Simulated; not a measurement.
CdS

Input

```
crystal:
  lattice:
    - [4.16378991705, 0.0, 0.0]
    - [-2.08189495852, 3.60594784419, 0.0]
    - [0.0, 0.0, 6.76626040689]
  atoms:
    - { symbol: Cd, position: [0.333333333333, 0.666666666667, -0.000961135978] }
    - { symbol: Cd, position: [0.666666666667, 0.333333333333, 0.499038864022] }
    - { symbol: S, position: [0.333333333333, 0.666666666667, 0.375961135978] }
    - { symbol: S, position: [0.666666666667, 0.333333333333, 0.875961135978] }
kpoints:
  mp_grid: { grid: [6, 6, 4] }
scf:
  occupations: { method: fixed }
hamiltonian:
  xc: r2scan
  pseudopotentials: { kind: paw }
relax:
  f_tol: 0.002
  max_steps: 80
  cell: { p_target: 1 }
output:
  forces: true
  stress: true
  write_density: true
  write_potential: true
  elf: true
  volumetric_format: npy
```

Run with:

```sh
dft run input.yaml --threads 1 --pin off --max-ram 3072MiB --backend cpu --events-out ev --progress --plain --runs-dir out
```

Below, planes, directions and counts refer to the conventional cell (a = 4.14 Å, b = 4.14 Å, c = 6.73 Å, α = 90.00°, β = 90.00°, γ = 120.00°).

The fields are those of the run's last geometry, not of the input's.

Space group P6₃mc.

These are results of DFT, r2SCAN, PAW with the program's default frozen-core files, scalar-relativistic; relaxation of cell and atoms, not measurements.

Core electrons are frozen (PAW), and the valence fields are smoothed inside the atomic spheres.

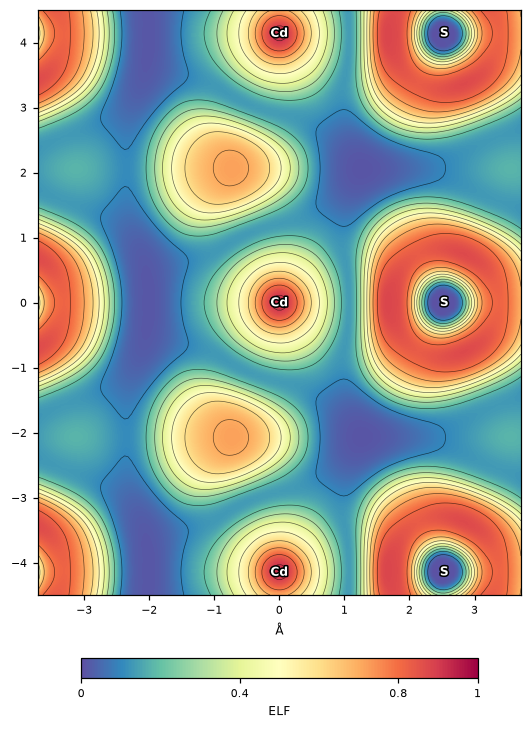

Figure 1. ELF on the (11̄0) plane of the conventional cell.

What do the fields say about this system?

The plane passes through Cd and S nuclei.
Cd–S (2.54 Å): the ELF peaks at about 0.90 in the valence shell of S, 0.9 Å from its nucleus, and is about 0.35 at the midpoint.
The features right at Cd lie inside the PAW spheres, where the map follows smoothed inner orbitals and isn't to be read closely.

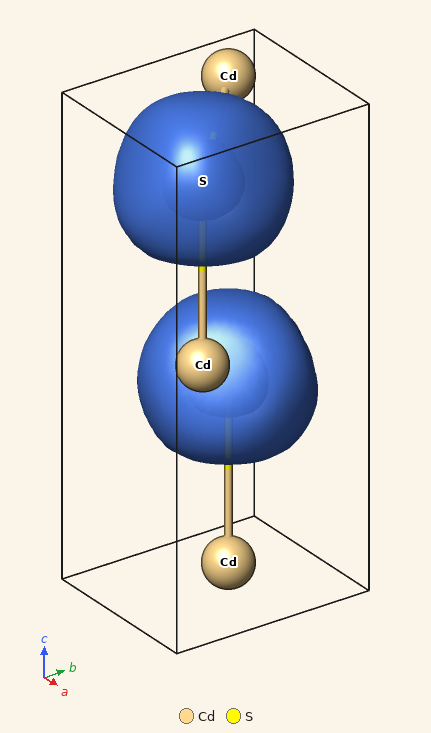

Figure 2. Isosurface of the electron localisation function at 0.7 (blue), seen slightly off an axis. Only the valence region is drawn (cores and ρ < 0.01 e/Å³ removed). Sticks mark near contacts.

Where are the electrons localised?

At this value the surface marks out two regions wrapped around S (the valence shell of each), counted in one cell of 4 atoms. Any copies at cell faces, edges or corners count once. Along the contacts the grid gives the following. Cd–S (2.53 Å): the ELF peaks at about 0.90 in the valence shell of S, 0.8 Å from its nucleus, and is about 0.35 at the midpoint.

Does the calculation give a band gap?

It is gapped, with a Kohn–Sham gap of 1.7 eV on the k-point mesh, an upper bound to the gap of this method.

Timing: the r2SCAN relaxation behind this (4 atoms in its input) took 39 s (wall time) on one thread of Intel Xeon Platinum 8488C (Sapphire Rapids), with a peak memory of 0.6 GiB. The host was shared, and the program was a development build.
